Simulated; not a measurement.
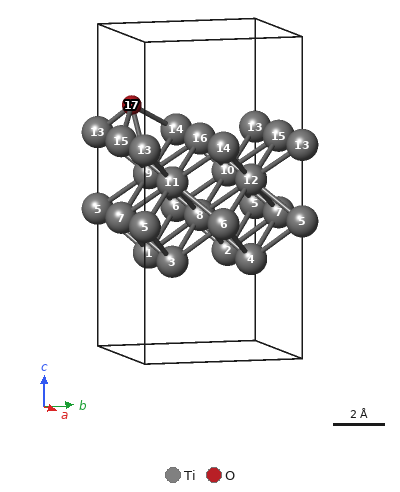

Fig. 1: The input geometry (ball-and-stick view of the cell of the calculation, with the vacuum cut short, seen slightly off an axis; atoms are numbered from 1 in the order of the input). An atom can appear more than once, as a periodic image.

Ti₁₆O: geometry relaxation (part 1 of 2)

The run: geometry relaxation of Ti₁₆O (slab, 17 atoms in the cell). Method and program: DFT PBE, scalar-relativistic, plane waves, PAW, PAW set soft_1, no spin polarisation.

The structure derives from an entry of the Crystallography Open Database. The input holds or restrains some coordinates. Forces given for the steps count only the free coordinates. Figures and captions count atoms from 1; the log counts them from 0 in places.

## Log
```
Engine: dft, x86_64-unknown-linux-gnu
Pseudopotentials: kind: paw
Pseudopotential: Ti, paw, valence charge 12, recommended cutoff 420 eV (normal), [file]
Pseudopotential: O, paw, valence charge 6, recommended cutoff 420 eV (normal), [file]
Functional definition: PBE
  parameter kappa = 0.804
  parameter beta = 0.06672455060314922
  exchange = pbe_x(kappa = kappa, mu = beta*pi^2/3)
  correlation = pbe_c(beta = beta)
Crystal: 17 atoms, lattice volume = 855.380 Å³
Basis set: ecut = 420 eV, 16687 PW (Γ), exchange–correlation on 90×90×270 points (8 copies of the dense FFT grid, shifted against one another)
Bands: 119, of which v1, the nominal top of the filled ones, is band 99 counted from 1 (98 counted from 0)
Symmetry: 2 space group operations
Space group: Cm (ITA 8), of the structure as read, at distance tolerance 9.5e-5 Å
k-points: 7 of 16 (time reversal used)
Non-local potential: Ti, projectors of the file, l = 0: 3, l = 1: 2, l = 2: 3, l = 3: 1
Non-local potential: O, projectors of the file, l = 0: 2, l = 1: 2, l = 2: 1
PAW form: soft (Blöchl's): semilocal exchange-correlation on the pseudo side does not see the compensation charge
PAW one-centre angular grid: Ti, 590 points (default); XC on 64 Gauss nodes
PAW one-centre angular grid: O, 110 points (default); XC on 64 Gauss nodes
Initial density: superposition of atomic densities (neutral atoms: chi_scale 0, normalization atom)
Initial wavefunctions: pseudopotential atomic-orbital guess
Functional: x = pbe(κ = 0.804, μ = 0.2195149727645171), c = pbe(β = 0.06672455060314922)
SCF iter   1: F=—  HF=-40577.549577 eV  |F-HF|=—  |Δ(HF+E_count)|=         —  Δρ=7.27e-2  dr2=2.68e2  ethr=3.10e-3  p=-0.000 e·Å  D=-3.59e-9 V/Å  ΔV_dip=0.00 eV  dr2_dipole=7.14e0  V_vac-E_F(+/−)=8.24/8.24 eV  ⟨swp⟩=9.0  Hψ=3810  notcnv=0
efield: sawtooth ramp at fractional position 0.8229 (placed from the atoms, in the widest stretch of the axis that holds none; the zero of the levels goes with the place), width 0.0400; the density the first Hamiltonian is built on has a dipole p = -0.000 e·Å; the dipole correction subtracts the counter field D = -3.59e-9 V/Å, which shifts the + side's vacuum level by +0.00 eV against the − side's; the planar-averaged density in the ramp window peaks in size at 5.6e-8 e/Å³
preconditioner: auto → LDOS  [metal: Δε(μ)=0.038 eV  Ē_g=3.114 eV  σ=0.100 eV  W_gap=0.21  n_scr=128 (ndim 8)  ℏωp=10.5 eV  f_vac=0.552  D(μ)=20.12/eV (n_scr^D=112)  β→1.0]
SCF iter   2: F=—  HF=-40577.075787 eV  |F-HF|=—  |Δ(HF+E_count)|=   4.74e-1  Δρ=1.16e-1  dr2=5.29e2  ethr=3.10e-3  p=-0.584 e·Å  D=-1.23e-1 V/Å  ΔV_dip=2.49 eV  dr2_dipole=2.25e1  V_vac-E_F(+/−)=2.35/-0.14 eV  ⟨swp⟩=14.9  Hψ=5599  notcnv=0  defer=49
SCF iter   3: F=—  HF=-40554.332112 eV  |F-HF|=—  |Δ(HF+E_count)|=    2.27e1  Δρ=2.95e-2  dr2=2.86e1  ethr=3.10e-3  p=-0.364 e·Å  D=-7.70e-2 V/Å  ΔV_dip=1.55 eV  dr2_dipole=3.11e0  V_vac-E_F(+/−)=4.23/2.68 eV  ⟨swp⟩=10.4  Hψ=3336  notcnv=0  defer=30
SCF iter   4: F=—  HF=-40553.813655 eV  |F-HF|=—  |Δ(HF+E_count)|=   5.18e-1  Δρ=9.06e-3  dr2=5.88e0  ethr=3.10e-3  p=-0.163 e·Å  D=-3.45e-2 V/Å  ΔV_dip=0.70 eV  dr2_dipole=1.02e0  V_vac-E_F(+/−)=4.43/3.74 eV  ⟨swp⟩=6.9  Hψ=1961  notcnv=0  defer=29
SCF iter   5: F=—  HF=-40553.626198 eV  |F-HF|=—  |Δ(HF+E_count)|=   1.87e-1  Δρ=3.25e-3  dr2=8.26e-2  ethr=2.97e-3  p=-0.210 e·Å  D=-4.44e-2 V/Å  ΔV_dip=0.90 eV  dr2_dipole=5.55e-3  V_vac-E_F(+/−)=4.03/3.14 eV  ⟨swp⟩=3.1  Hψ=1030  notcnv=0  defer=32
SCF iter   6: F=—  HF=-40553.655881 eV  |F-HF|=—  |Δ(HF+E_count)|=   2.97e-2  Δρ=2.54e-3  dr2=2.81e-1  ethr=4.17e-5  p=-0.192 e·Å  D=-4.06e-2 V/Å  ΔV_dip=0.82 eV  dr2_dipole=3.35e-2  V_vac-E_F(+/−)=3.92/3.10 eV  ⟨swp⟩=5.0  Hψ=1964  notcnv=0  defer=34
SCF iter   7: F=—  HF=-40553.647629 eV  |F-HF|=—  |Δ(HF+E_count)|=   8.25e-3  Δρ=4.85e-4  dr2=5.09e-3  ethr=4.17e-5  p=-0.172 e·Å  D=-3.63e-2 V/Å  ΔV_dip=0.73 eV  dr2_dipole=2.70e-4  V_vac-E_F(+/−)=3.93/3.20 eV  ⟨swp⟩=2.3  Hψ=1117  notcnv=0  defer=33
SCF iter   8: F=—  HF=-40553.648582 eV  |F-HF|=—  |Δ(HF+E_count)|=   9.53e-4  Δρ=2.49e-4  dr2=3.82e-3  ethr=2.57e-6  p=-0.166 e·Å  D=-3.52e-2 V/Å  ΔV_dip=0.71 eV  dr2_dipole=7.73e-4  V_vac-E_F(+/−)=3.94/3.23 eV  ⟨swp⟩=2.7  Hψ=1073  notcnv=0  defer=33
SCF iter   9: F=—  HF=-40553.648655 eV  |F-HF|=—  |Δ(HF+E_count)|=   7.29e-5  Δρ=7.51e-5  dr2=9.57e-5  ethr=1.93e-6  p=-0.165 e·Å  D=-3.49e-2 V/Å  ΔV_dip=0.70 eV  dr2_dipole=4.98e-6  V_vac-E_F(+/−)=3.93/3.22 eV  ⟨swp⟩=1.7  Hψ=835  notcnv=0  defer=33
SCF iter  10: F=—  HF=-40553.648665 eV  |F-HF|=—  |Δ(HF+E_count)|=   1.06e-5  Δρ=3.66e-5  dr2=6.68e-5  ethr=7.89e-9  p=-0.164 e·Å  D=-3.46e-2 V/Å  ΔV_dip=0.70 eV  dr2_dipole=1.72e-5  V_vac-E_F(+/−)=3.93/3.23 eV  ⟨swp⟩=26.7  Hψ=5405  notcnv=0
SCF iter  11: F=-40553.648663 eV  HF=-40553.648668 eV  |F-HF|=4.82e-6  |Δ(HF+E_count)|=   2.38e-6  Δρ=1.31e-5  dr2=6.03e-6  ethr=7.89e-9  p=-0.164 e·Å  D=-3.46e-2 V/Å  ΔV_dip=0.70 eV  dr2_dipole=7.24e-7  V_vac-E_F(+/−)=3.93/3.23 eV  ⟨swp⟩=5.6  Hψ=2818  notcnv=0
SCF 1 converged in 11 iterations: F = -40553.648663 eV  dr2 = 6.03e-6
  greatest PAW one-centre occupation: 0.999 electrons in one spin orbital (limit 2), on the Ti atom at site 3 (counted from 0), in its partial waves of l = 0
relax step   1: F+E_penalty+E_count = -40553.64866292 eV  Δ(F+E_penalty+E_count) = +0.000e0 eV  max|allowed force component| = 2.638e0 eV/Å  Δτ_max = 0.0000 Å  (11 SCF iters, dr2 threshold 1.56e-5 eV, accepted)
Initial density: handed on by an earlier stage of this run
Initial wavefunctions: those handed on with the density
iter 1 solved again at ethr=9.53e-5 eV; its pass at ethr=3.10e-3 eV (dr2=1.89e-1 eV) is discarded
SCF iter   1: F=—  HF=-40554.096194 eV  |F-HF|=—  |Δ(HF+E_count)|=         —  Δρ=4.26e-3  dr2=1.89e-1  ethr=9.53e-5  p=-0.164 e·Å  D=-3.46e-2 V/Å  ΔV_dip=0.70 eV  dr2_dipole=2.16e-2  V_vac-E_F(+/−)=3.93/3.23 eV  ⟨swp⟩=2.0  Hψ=2476  notcnv=0  defer=21
efield: sawtooth ramp at fractional position 0.8229 (handed on by an earlier solve), width 0.0400; the density the first Hamiltonian is built on has a dipole p = -0.164 e·Å; the dipole correction subtracts the counter field D = -3.46e-2 V/Å, which shifts the + side's vacuum level by +0.70 eV against the − side's; the planar-averaged density in the ramp window peaks in size at 2.6e-6 e/Å³
preconditioner: auto → LDOS  [metal: Δε(μ)=0.030 eV  Ē_g=2.237 eV  σ=0.100 eV  W_gap=0.17  n_scr=128 (ndim 8)  ℏωp=10.5 eV  f_vac=0.576  D(μ)=34.77/eV (n_scr^D=284)  β→1.0]
SCF iter   2: F=—  HF=-40554.054091 eV  |F-HF|=—  |Δ(HF+E_count)|=   4.21e-2  Δρ=2.05e-3  dr2=5.45e-2  ethr=9.52e-5  p=-0.085 e·Å  D=-1.79e-2 V/Å  ΔV_dip=0.36 eV  dr2_dipole=5.12e-3  V_vac-E_F(+/−)=3.59/3.23 eV  ⟨swp⟩=3.1  Hψ=1640  notcnv=0  defer=21
SCF iter   3: F=—  HF=-40554.044445 eV  |F-HF|=—  |Δ(HF+E_count)|=   9.65e-3  Δρ=4.19e-4  dr2=2.35e-3  ethr=2.75e-5  p=-0.103 e·Å  D=-2.19e-2 V/Å  ΔV_dip=0.44 eV  dr2_dipole=2.77e-5  V_vac-E_F(+/−)=3.67/3.23 eV  ⟨swp⟩=2.7  Hψ=1393  notcnv=0  defer=21
SCF iter   4: F=—  HF=-40554.044303 eV  |F-HF|=—  |Δ(HF+E_count)|=   1.42e-4  Δρ=1.69e-4  dr2=4.93e-4  ethr=1.19e-6  p=-0.101 e·Å  D=-2.13e-2 V/Å  ΔV_dip=0.43 eV  dr2_dipole=3.09e-5  V_vac-E_F(+/−)=3.66/3.23 eV  ⟨swp⟩=2.9  Hψ=1529  notcnv=0  defer=21
SCF iter   5: F=-40554.044239 eV  HF=-40554.044271 eV  |F-HF|=3.18e-5  |Δ(HF+E_count)|=   3.19e-5  Δρ=6.06e-5  dr2=5.37e-5  ethr=5.05e-8  p=-0.101 e·Å  D=-2.13e-2 V/Å  ΔV_dip=0.43 eV  dr2_dipole=2.52e-6  V_vac-E_F(+/−)=3.66/3.23 eV  ⟨swp⟩=16.4  Hψ=4145  notcnv=0
SCF 2 converged in 5 iterations: F = -40554.044239 eV  dr2 = 5.37e-5
relax step   2: F+E_penalty+E_count = -40554.04423912 eV  Δ(F+E_penalty+E_count) = -3.956e-1 eV  max|allowed force component| = 1.356e0 eV/Å  Δτ_max = 0.1950 Å  (5 SCF iters, dr2 threshold 1.00e-4 eV, accepted)
SCF iter   1: F=—  HF=-40554.218332 eV  |F-HF|=—  |Δ(HF+E_count)|=         —  Δρ=4.23e-3  dr2=2.04e-1  ethr=9.20e-4  p=-0.101 e·Å  D=-2.13e-2 V/Å  ΔV_dip=0.43 eV  dr2_dipole=2.75e-2  V_vac-E_F(+/−)=3.66/3.23 eV  ⟨swp⟩=4.0  Hψ=2037  notcnv=0  defer=27
efield: sawtooth ramp at fractional position 0.8229 (handed on by an earlier solve), width 0.0400; the density the first Hamiltonian is built on has a dipole p = -0.101 e·Å; the dipole correction subtracts the counter field D = -2.13e-2 V/Å, which shifts the + side's vacuum level by +0.43 eV against the − side's; the planar-averaged density in the ramp window peaks in size at 2.5e-6 e/Å³
preconditioner: auto → LDOS  [metal: Δε(μ)=0.033 eV  Ē_g=2.296 eV  σ=0.100 eV  W_gap=0.18  n_scr=128 (ndim 8)  ℏωp=10.5 eV  f_vac=0.577  D(μ)=34.79/eV (n_scr^D=284)  β→1.0]
SCF iter   2: F=—  HF=-40554.171151 eV  |F-HF|=—  |Δ(HF+E_count)|=   4.72e-2  Δρ=2.11e-3  dr2=5.60e-2  ethr=1.03e-4  p=-0.040 e·Å  D=-8.41e-3 V/Å  ΔV_dip=0.17 eV  dr2_dipole=7.88e-3  V_vac-E_F(+/−)=3.40/3.23 eV  ⟨swp⟩=2.6  Hψ=1722  notcnv=0  defer=24
SCF iter   3: F=—  HF=-40554.160818 eV  |F-HF|=—  |Δ(HF+E_count)|=   1.03e-2  Δρ=4.66e-4  dr2=3.46e-3  ethr=2.83e-5  p=-0.055 e·Å  D=-1.16e-2 V/Å  ΔV_dip=0.23 eV  dr2_dipole=2.03e-4  V_vac-E_F(+/−)=3.47/3.23 eV  ⟨swp⟩=2.0  Hψ=1536  notcnv=0  defer=24
SCF iter   4: F=—  HF=-40554.160631 eV  |F-HF|=—  |Δ(HF+E_count)|=   1.87e-4  Δρ=1.67e-4  dr2=5.84e-4  ethr=1.75e-6  p=-0.053 e·Å  D=-1.12e-2 V/Å  ΔV_dip=0.23 eV  dr2_dipole=7.27e-5  V_vac-E_F(+/−)=3.46/3.23 eV  ⟨swp⟩=2.3  Hψ=1432  notcnv=0  defer=24
SCF iter   5: F=-40554.160563 eV  HF=-40554.160608 eV  |F-HF|=4.47e-5  |Δ(HF+E_count)|=   2.38e-5  Δρ=8.02e-5  dr2=7.10e-5  ethr=5.05e-8  p=-0.053 e·Å  D=-1.12e-2 V/Å  ΔV_dip=0.23 eV  dr2_dipole=4.42e-6  V_vac-E_F(+/−)=3.46/3.23 eV  ⟨swp⟩=17.4  Hψ=4199  notcnv=0
SCF 3 converged in 5 iterations: F = -40554.160563 eV  dr2 = 7.10e-5
relax step   3: F+E_penalty+E_count = -40554.16056279 eV  Δ(F+E_penalty+E_count) = -1.163e-1 eV  max|allowed force component| = 1.742e-1 eV/Å  Δτ_max = 0.1917 Å  (5 SCF iters, dr2 threshold 1.00e-4 eV, accepted)
SCF iter   1: F=—  HF=-40554.163195 eV  |F-HF|=—  |Δ(HF+E_count)|=         —  Δρ=5.91e-4  dr2=4.26e-3  ethr=1.65e-5  p=-0.053 e·Å  D=-1.12e-2 V/Å  ΔV_dip=0.23 eV  dr2_dipole=4.74e-4  V_vac-E_F(+/−)=3.46/3.23 eV  ⟨swp⟩=2.6  Hψ=1621  notcnv=0  defer=3
efield: sawtooth ramp at fractional position 0.8229 (handed on by an earlier solve), width 0.0400; the density the first Hamiltonian is built on has a dipole p = -0.053 e·Å; the dipole correction subtracts the counter field D = -1.12e-2 V/Å, which shifts the + side's vacuum level by +0.23 eV against the − side's; the planar-averaged density in the ramp window peaks in size at 2.6e-6 e/Å³
preconditioner: auto → LDOS  [metal: Δε(μ)=0.038 eV  Ē_g=2.292 eV  σ=0.100 eV  W_gap=0.21  n_scr=128 (ndim 8)  ℏωp=10.5 eV  f_vac=0.576  D(μ)=34.58/eV (n_scr^D=284)  β→1.0]
SCF iter   2: F=—  HF=-40554.162315 eV  |F-HF|=—  |Δ(HF+E_count)|=   8.80e-4  Δρ=3.27e-4  dr2=1.14e-3  ethr=2.15e-6  p=-0.060 e·Å  D=-1.27e-2 V/Å  ΔV_dip=0.26 eV  dr2_dipole=5.18e-5  V_vac-E_F(+/−)=3.49/3.23 eV  ⟨swp⟩=3.0  Hψ=1621  notcnv=0  defer=3
SCF iter   3: F=—  HF=-40554.162306 eV  |F-HF|=—  |Δ(HF+E_count)|=   9.13e-6  Δρ=6.31e-5  dr2=5.31e-5  ethr=5.76e-7  p=-0.058 e·Å  D=-1.23e-2 V/Å  ΔV_dip=0.25 eV  dr2_dipole=9.01e-7  V_vac-E_F(+/−)=3.48/3.23 eV  ⟨swp⟩=2.0  Hψ=1462  notcnv=0  defer=3
SCF iter   4: F=—  HF=-40554.162302 eV  |F-HF|=—  |Δ(HF+E_count)|=   3.97e-6  Δρ=1.89e-5  dr2=4.71e-6  ethr=2.68e-8  p=-0.058 e·Å  D=-1.24e-2 V/Å  ΔV_dip=0.25 eV  dr2_dipole=3.93e-7  V_vac-E_F(+/−)=3.48/3.23 eV  ⟨swp⟩=2.6  Hψ=1501  notcnv=0  defer=3
SCF iter   5: F=-40554.162302 eV  HF=-40554.162302 eV  |F-HF|=4.18e-7  |Δ(HF+E_count)|=   3.79e-7  Δρ=6.15e-6  dr2=6.84e-7  ethr=9.58e-10  p=-0.059 e·Å  D=-1.24e-2 V/Å  ΔV_dip=0.25 eV  dr2_dipole=1.00e-7  V_vac-E_F(+/−)=3.48/3.23 eV  ⟨swp⟩=14.1  Hψ=3388  notcnv=0
SCF 4 converged in 5 iterations: F = -40554.162302 eV  dr2 = 6.84e-7
relax step   4: F+E_penalty+E_count = -40554.16230196 eV  Δ(F+E_penalty+E_count) = -1.739e-3 eV  max|allowed force component| = 3.030e-2 eV/Å  Δτ_max = 0.0243 Å  (5 SCF iters, dr2 threshold 1.90e-6 eV, accepted)
SCF iter   1: F=—  HF=-40554.162142 eV  |F-HF|=—  |Δ(HF+E_count)|=         —  Δρ=8.39e-5  dr2=8.60e-5  ethr=4.80e-7  p=-0.059 e·Å  D=-1.24e-2 V/Å  ΔV_dip=0.25 eV  dr2_dipole=1.06e-5  V_vac-E_F(+/−)=3.48/3.23 eV  ⟨swp⟩=2.3  Hψ=1598  notcnv=0
efield: sawtooth ramp at fractional position 0.8229 (handed on by an earlier solve), width 0.0400; the density the first Hamiltonian is built on has a dipole p = -0.059 e·Å; the dipole correction subtracts the counter field D = -1.24e-2 V/Å, which shifts the + side's vacuum level by +0.25 eV against the − side's; the planar-averaged density in the ramp window peaks in size at 2.6e-6 e/Å³
preconditioner: auto → LDOS  [metal: Δε(μ)=0.037 eV  Ē_g=2.291 eV  σ=0.100 eV  W_gap=0.21  n_scr=128 (ndim 8)  ℏωp=10.5 eV  f_vac=0.576  D(μ)=34.62/eV (n_scr^D=284)  β→1.0]
SCF iter   2: F=—  HF=-40554.162362 eV  |F-HF|=—  |Δ(HF+E_count)|=   2.20e-4  Δρ=4.43e-5  dr2=2.19e-5  ethr=4.34e-8  p=-0.057 e·Å  D=-1.22e-2 V/Å  ΔV_dip=0.25 eV  dr2_dipole=1.28e-6  V_vac-E_F(+/−)=3.48/3.23 eV  ⟨swp⟩=2.7  Hψ=1616  notcnv=0
SCF iter   3: F=—  HF=-40554.162358 eV  |F-HF|=—  |Δ(HF+E_count)|=   3.90e-6  Δρ=9.18e-6  dr2=1.12e-6  ethr=1.11e-8  p=-0.058 e·Å  D=-1.22e-2 V/Å  ΔV_dip=0.25 eV  dr2_dipole=7.78e-9  V_vac-E_F(+/−)=3.48/3.23 eV  ⟨swp⟩=2.0  Hψ=1464  notcnv=0
SCF iter   4: F=—  HF=-40554.162358 eV  |F-HF|=—  |Δ(HF+E_count)|=   1.36e-9  Δρ=2.96e-6  dr2=1.31e-7  ethr=5.67e-10  p=-0.058 e·Å  D=-1.22e-2 V/Å  ΔV_dip=0.25 eV  dr2_dipole=8.32e-9  V_vac-E_F(+/−)=3.48/3.23 eV  ⟨swp⟩=2.7  Hψ=1525  notcnv=0
SCF iter   5: F=-40554.162358 eV  HF=-40554.162358 eV  |F-HF|=1.94e-9  |Δ(HF+E_count)|=   2.60e-8  Δρ=9.44e-7  dr2=1.41e-8  ethr=5.05e-11  p=-0.058 e·Å  D=-1.22e-2 V/Å  ΔV_dip=0.25 eV  dr2_dipole=1.01e-9  V_vac-E_F(+/−)=3.48/3.23 eV  ⟨swp⟩=8.6  Hψ=2872  notcnv=0
SCF 5 converged in 5 iterations: F = -40554.162358 eV  dr2 = 1.41e-8
relax step   5: F+E_penalty+E_count = -40554.16235802 eV  Δ(F+E_penalty+E_count) = -5.607e-5 eV  max|allowed force component| = 3.450e-4 eV/Å  Δτ_max = 0.0036 Å  (5 SCF iters, accepted)
```

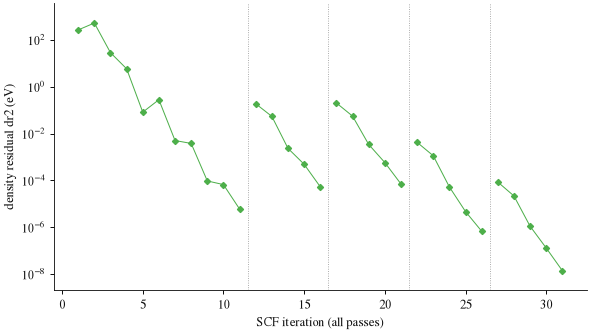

Fig. 2: Convergence of the self-consistent field: density residual dr2 against the SCF iteration. The dotted lines part the SCF passes of the relaxation: geometry steps, rejected trials and re-solves on a re-selected basis. The 5 passes take 5 to 11 iterations each, 31 in all.

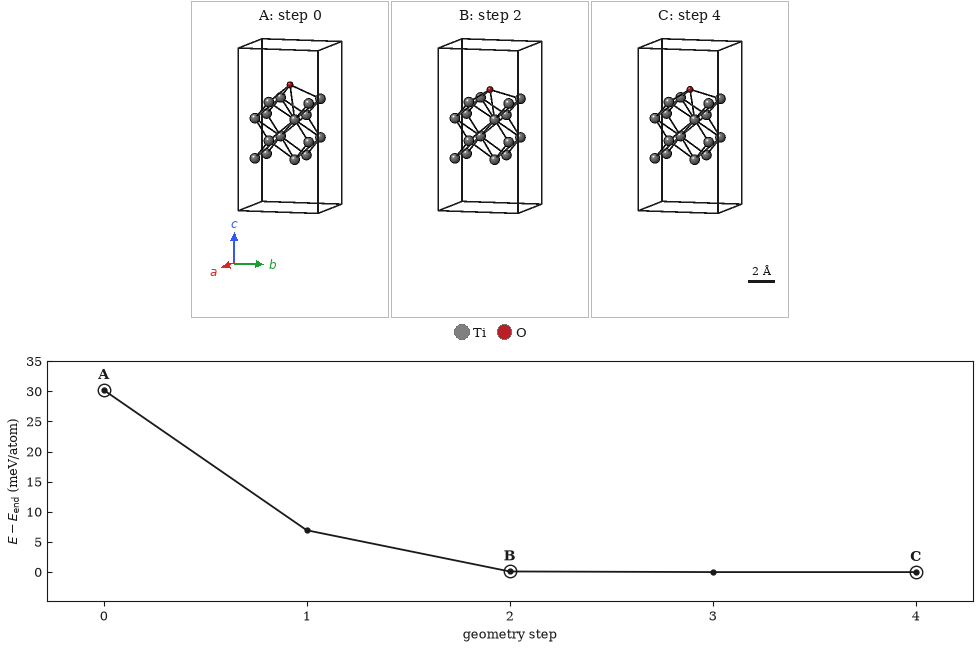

Fig. 3: Frames of the restrained relaxation (ball-and-stick view of the cell of the calculation, with the vacuum cut short (origin shifted), seen slightly off an axis) above the curves, on which the letters mark them (the first geometry is step 0 here and step 1 in the log).

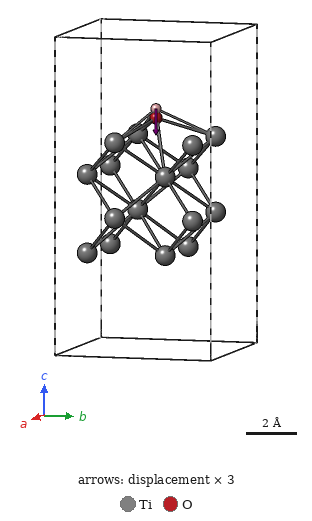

Fig. 4: Start (faint) and end (solid) with the displacements as pink arrows, magnified 3 times (ball-and-stick view of the cell of the calculation, with the vacuum cut short (origin shifted), seen slightly off an axis). After 4 geometry steps the energy has fallen by 30.2 meV per atom. The largest force component goes from 2.6 to 0.00034 eV/Å. The atom that moves furthest is O17 (0.37 Å). Ti stays in place. The cell stays as it was. Among the contacts that change: Ti9–O17 2.780 → 2.430 Å, Ti13–O17 1.924 → 1.728 Å, Ti14–O17 2.689 → 2.553 Å. Among the angles that change: Ti9–O17–Ti13 68.9° → 81.0°, Ti14–O17–Ti15 117.7° → 128.7°, Ti9–Ti13–O17 70.4° → 60.7°. (Atoms are counted from 1 in the order of the input.)

```
SCF converged after 5 iterations
Free energy (F): -40554.162358 eV
Harris-Foulkes:  -40554.162358 eV  (|F-HF|=1.94e-9)
Internal energy: -40553.989304 eV  (E = F + TS)
E sigma→0 (E₀):  -40554.075831 eV
Entropy (-TS):   -0.173054 eV (-10.180 meV/atom)
Fermi energy:    2.195422 eV
Dipole field:    D = -0.012227 V/Å  (p = -0.057799 e·Å, saw-weighted, corrected)
Work function:   Φ+ = 3.4764 eV   Φ− = 3.2296 eV
Levels:          The Fermi level and band energies are counted from a zero that moves with the ramp; work functions are not
--- Per-component energies (eV) ---
  E_band       = -4678.421999
  E_kinetic    = 4656.005560
  E_local      = -146959.530416  (includes V_loc(G=0)·N_el)
  E_nonlocal   = 1028.332327
  E_hartree    = 70914.839535
  E_xc         = -1917.769452
  E_vxc        = -2401.719765  (∫ρ·V_xc dr)
  E_paw        = -16840.282567  (= ΣΔE_a)
  E_vpaw       = -2830.098709  (= ΣTr[D̂ρ^β])
  E_aug_tail   = -0.000458  (compensation charges beyond the density's cutoff)
  E_efield     = 0.000353  (sawtooth field / dipole correction)
  E_vefield    = -1.105623  (∫n·V_field dr)
  E_ewald      = 48564.415812
  E_smearing   = -0.173054  (= −TS)
  E_closure    = 0.000000  (closes the sum)
  Σ components = -40554.162358   (vs F -40554.162358, Δ=0.00e0)
```

Cost: the PBE relaxation behind this (17 atoms in its input) took 1.8 min (wall time) on 4 threads of Intel Xeon Platinum 8259CL (Skylake/Cascade Lake), with a peak memory of 2.3 GiB. Command: `dft run input.yaml --threads 4 --pin off --max-ram 12288MiB --backend cpu --events-out ev --progress --plain --runs-dir out`. The host was shared, so the time is rough. The program was a development build.
